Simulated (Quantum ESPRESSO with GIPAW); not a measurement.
# Why F(1) and F(2) differ in the NMR of MgF₂

MgF₂ in the orthorhombic space group Imma. The magnetic shielding tensors come from a GIPAW calculation (PBEsol, Quantum ESPRESSO), after the atoms had been relaxed in the given cell. The method adds up four parts: the currents of the core electrons, of the valence electrons as smooth waves, and two corrections for what these waves miss close to the nucleus, one diamagnetic and one paramagnetic.

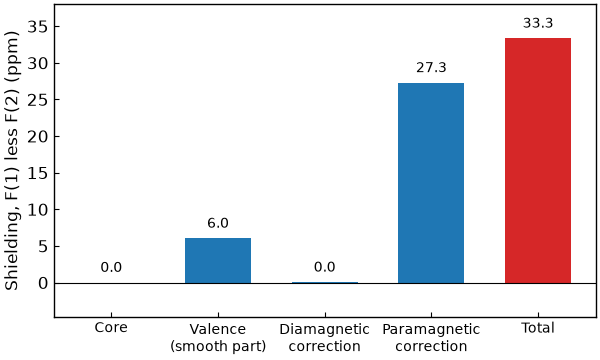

| site | neighbours | core | valence | diamagnetic corr. | paramagnetic corr. | shielding (ppm) |
| --- | --- | --- | --- | --- | --- | --- |
| F(2) | three Mg at 2.01 Å | 305.8 | 106.1 | 43.5 | −90.5 | 364.9 |
| F(1) | two Mg at 1.89 Å | 305.8 | 112.1 | 43.5 | −63.2 | 398.2 |

F(1) is shielded by 33.3 ppm more than F(2). Most of this, 27.3 ppm, comes from the paramagnetic correction. The core, though it shields strongly, is taken from the free atom and drops out of the difference. The paramagnetic part depends on how easily the field mixes filled with empty states around the atom, which is where neighbours and bonds tell. MgF₂ normally takes another structure (P4₂/mnm).

Wall times in the study that this comes from, which may hold more runs than are used here (PBEsol, MgF2, 6 atoms, k-mesh 5×5×5, cutoff 65 Ry), all on 4 MPI ranks of Arm Neoverse V1, shared host:

| program | run | wall time |
| --- | --- | --- |
| Quantum ESPRESSO | SCF | 36 s |
| Quantum ESPRESSO's gipaw.x | NMR shieldings | 14 min |

Each time is that of one step. Some steps read the files of earlier runs, which need not all be listed here.

[This study's Quantum ESPRESSO runs used a patched development version (8.0dev).]
